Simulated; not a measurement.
# AlN (P6_3mc): G0W0 against the exchange fraction of its start, part 2 of 2

Wanted: the sensitivity of G0W0 for AlN (P6_3mc) to the exact-exchange fraction.

G0W0 on a series of starts, plane waves, PAW. Known limits of the many-body steps: not at the basis limit.

So far. Step 5 (Start PBE with 35 % screened exact exchange): Against the run with 9×9×4 mesh, 174 empty bands, screening to 150 eV, PAW set soft_1 files on PBE with 10 % screened exact exchange, the gap moves by +0.62 eV, while the start moved by +1.40 eV.

The database entry behind the starting cell differs from later determinations by our own check (inner coordinate u about 0.002 short), so it need not match the best structure at ambient conditions.

## Step 6: Start PBE with 40 % screened exact exchange

This step: G0W0 on PBE, screened, (fraction 0.4, omega 0.2078 1/A), plane waves, PAW; PAW set soft_1.

File input.yaml:

```yaml
crystal:
  lattice:
    - [3.113, 0.0, 0.0]
    - [-1.5565, 2.695937082, 0.0]
    - [0.0, 0.0, 4.981]
  atoms:
    - { symbol: Al, position: [0.3333333333, 0.6666666667, 0.0] }
    - { symbol: Al, position: [0.6666666667, 0.3333333333, 0.5] }
    - { symbol: "N", position: [0.3333333333, 0.6666666667, 0.38] }
    - { symbol: "N", position: [0.6666666667, 0.3333333333, 0.88] }
kpoints:
  mp_grid: { grid: [9, 9, 4] }
hamiltonian:
  xc:
    exchange: pbe
    correlation: pbe
    exx: { coeff: 0.4, omega: 0.2078 }
  pseudopotentials: { kind: paw, paw: { folder: soft_1 } }
scf:
  occupations: { method: fixed }
gw:
  n_empty_bands: 174
  ecut_chi: 150.0
  qp_bands: [v2, c2]
  qp_kpoints: band_edges
  screening: { model: contour_deformation }
```

Command:

```
dft run input.yaml --threads 3 --pin off --max-ram 92160MiB --backend cuda --events-out ev --progress --plain --runs-dir out --devices 1 --max-vram 13GiB
```

Numbers of over 12 decimals in the logs are rounded to 6 here.

What it wrote:

```text
GPUs: using 1 of 1 available (devices: 1).
[...]
GPU FFT provider: cuFFT
GPU libraries: cuBLAS 13.8.2, cuFFT 12.4.0, cuSOLVER 12.3.4
Crystal: 4 atoms, lattice volume = 41.803 Å³
Basis set: ecut = 420 eV, 809 PW (Γ)
Bands: 12, of which v1, the nominal top of the filled ones, is band 8 counted from 1 (7 counted from 0)
Symmetry: 12 space group operations
[...]
k-points: 36 of 324 (time reversal used)
[...]
1     9     13.0612    -9.4193    -3.7802   -13.6293  0.8470    13.4919    13.4910  root
     1    10     14.8268    -7.8495    -4.0705   -12.3235  0.8536    15.2311    15.2303  root
[...]
35     7      4.7280   -21.7432     2.7246   -18.9930  0.8202     4.7025     4.7025  root
    35     8      4.7280   -21.7432     2.7246   -18.9930  0.8202     4.7025     4.7025  root
    35     9     15.4303    -6.3150    -4.1954   -10.8161  0.8434    15.7366    15.7360  root
    35    10     15.4303    -6.3150    -4.1954   -10.8161  0.8434    15.7366    15.7360  root
[key lines of the parts left out:]
Free energy (F): -1850.052374 eV
Fermi energy:    5.620459 eV
```

Run time: 45 s. Hardware: 1 × NVIDIA H100 80GB HBM3 (shared by 6 runs) with 3 threads of AMD EPYC 7R13 (Zen 3), shared host; peak memory 1.8 GiB.

This step gave:

```yaml
bands_summed: 182
rpa_eps_infinity_on_this_mesh_eigenvalues: 3.269, 3.269, 3.379
plane_waves_in_the_screening_matrix: 159
g0w0_gap_on_the_mesh: 6.862 eV
k_of_the_valence_top: 0, 0, 0
k_of_the_conduction_bottom: 0, 0, 0
starting_gap_on_the_mesh: 6.438 eV
least_direct_g0w0_gap_on_the_computed_points: 6.862 eV
```

Against the run with 9×9×4 mesh, 174 empty bands, screening to 150 eV, PAW set soft_1 files on PBE with 35 % screened exact exchange, the gap moves by +0.12 eV, while the start moved by +0.29 eV.

## Step 7: Start PBE with 60 % screened exact exchange

This step: G0W0 on PBE, screened, (fraction 0.6, omega 0.2078 1/A), plane waves, PAW; PAW set soft_1.

input.yaml: that of step 6 with these lines changed.

```diff
@@ -16,3 +16,3 @@
     correlation: pbe
-    exx: { coeff: 0.4, omega: 0.2078 }
+    exx: { coeff: 0.6, omega: 0.2078 }
   pseudopotentials: { kind: paw, paw: { folder: soft_1 } }
```

What it wrote:

```text
GPUs: using 1 of 1 available (devices: 1).
[...]
GPU FFT provider: cuFFT
GPU libraries: cuBLAS 13.8.2, cuFFT 12.4.0, cuSOLVER 12.3.4
Crystal: 4 atoms, lattice volume = 41.803 Å³
Basis set: ecut = 420 eV, 809 PW (Γ)
Bands: 12, of which v1, the nominal top of the filled ones, is band 8 counted from 1 (7 counted from 0)
Symmetry: 12 space group operations
[...]
k-points: 36 of 324 (time reversal used)
[...]
1     9     13.4706    -9.0968    -3.6666   -12.9818  0.8613    13.6893    13.6891  root
     1    10     15.2973    -7.6705    -3.8980   -11.7278  0.8672    15.4567    15.4566  root
[...]
35     7      3.8875   -21.7483     2.5074   -19.8044  0.8369     4.4493     4.4509  root
    35     8      3.8875   -21.7483     2.5074   -19.8044  0.8369     4.4493     4.4509  root
    35     9     15.8610    -6.0842    -4.0093   -10.1762  0.8585    15.9437    15.9437  root
    35    10     15.8610    -6.0842    -4.0093   -10.1762  0.8585    15.9437    15.9437  root
[key lines of the parts left out:]
Free energy (F): -1850.930354 eV
Fermi energy:    4.833759 eV
```

Elapsed: 66 s, on 1 × NVIDIA H100 80GB HBM3 (shared by 6 runs) with 3 threads; peak memory 1.8 GiB.

Numbers from this step:

| Item | Value |
| --- | --- |
| bands summed | 182 |
| RPA ε∞ on this mesh (eigenvalues) | 2.973, 2.973, 3.060 |
| plane waves in the screening matrix | 159 |
| G0W0 gap on the mesh | 7.302 eV |
| k of the valence top | 0, 0, 0 |
| k of the conduction bottom | 0, 0, 0 |
| starting gap on the mesh | 7.616 eV |
| least direct G0W0 gap on the computed points | 7.302 eV |

Against the run with 9×9×4 mesh, 174 empty bands, screening to 150 eV, PAW set soft_1 files on PBE with 40 % screened exact exchange, the gap moves by +0.44 eV, while the start moved by +1.18 eV.

## Step 8: The series

All with 9×9×4 mesh, 174 empty bands, screening to 150 eV, PAW set soft_1 files. The hybrids mix exact exchange into PBE, at short range alone; the row at zero is PBE. Times are wall times on 1 × NVIDIA H100 80GB HBM3 (shared by 6 runs) with 3 threads of AMD EPYC 7R13 (Zen 3), shared host, good to a factor of about two.

| exact-exchange fraction | starting gap (eV) | G0W0 gap (eV) | shift (eV) | mean RPA ε∞ | time |
| --- | --- | --- | --- | --- | --- |
| 0 | 4.21 | 5.87 | +1.65 | 4.24 | 32 s |
| 0.05 | 4.48 | 6.00 | +1.52 | 4.09 | 51 s |
| 0.1 | 4.75 | 6.13 | +1.38 | 3.95 | 63 s |
| 0.35 | 6.15 | 6.75 | +0.60 | 3.39 | 94 s |
| 0.4 | 6.44 | 6.86 | +0.42 | 3.31 | 45 s |
| 0.6 | 7.62 | 7.30 | −0.31 | 3.00 | 66 s |

The parts of the quasiparticle energy at the two band edges (eV; QP = start + Σx + Σc − Vxc):

| run | edge | start | Σx | Σc | Vxc | Z | QP |
| --- | --- | --- | --- | --- | --- | --- | --- |
| PBE | valence top | 7.11 | -21.78 | 3.04 | -17.81 | 0.78 | 6.19 |
| PBE | conduction bottom | 11.33 | -9.84 | -3.89 | -14.46 | 0.82 | 12.05 |
| PBE with 60 % screened exact exchange | valence top | 4.83 | -21.80 | 2.39 | -19.96 | 0.84 | 5.38 |
| PBE with 60 % screened exact exchange | conduction bottom | 12.45 | -8.92 | -3.60 | -12.75 | 0.87 | 12.68 |

For a hybrid start, Vxc holds its share of exact exchange.

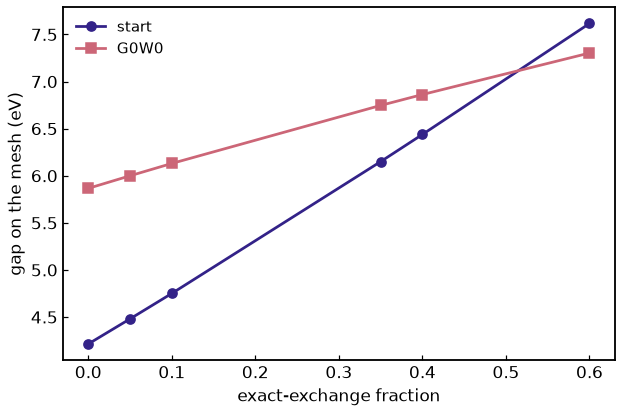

Starting and G0W0 gaps against the exact-exchange fraction.

## Step 9: Results

* PBE: start 4.21 eV, G0W0 5.87 eV
* PBE with 5 % screened exact exchange: start 4.48 eV, G0W0 6.00 eV
* PBE with 10 % screened exact exchange: start 4.75 eV, G0W0 6.13 eV
* PBE with 35 % screened exact exchange: start 6.15 eV, G0W0 6.75 eV
* PBE with 40 % screened exact exchange: start 6.44 eV, G0W0 6.86 eV
* PBE with 60 % screened exact exchange: start 7.62 eV, G0W0 7.30 eV
* known limits: not at the basis limit

**Reading.** From 0 to 0.6 the starting gap changes by +3.40 eV and the G0W0 gap by +1.44 eV, while the mean ε∞ goes from 4.24 to 3.00. The correction changes sign near 0.51, where start and G0W0 agree at about 7.12 eV. Bands and cutoff are finite, so the gap is not at the basis limit. The miss can reach some tenths of an eV and take either sign; the mesh is an error of its own.

[Paths, hosts, dates, memory and timing lines, banners, echoed tables and standing remarks are left out of the program output.]

[Logs are printed without paths, hosts, clocks, repeated set-up lines and the standing remarks that a program may print on its own settings, such as how far it seeks lower states.]

[Runs of the session that timed out or met a known fault of the program may be left out.]

[Cells called generated may have been cut or substituted from an entry of the Crystallography Open Database or the Materials Project.]

[Hosts, paths, dates, database ids (printed as entryN), source tags and the programs' standing remarks are cut or masked in the printed files.]
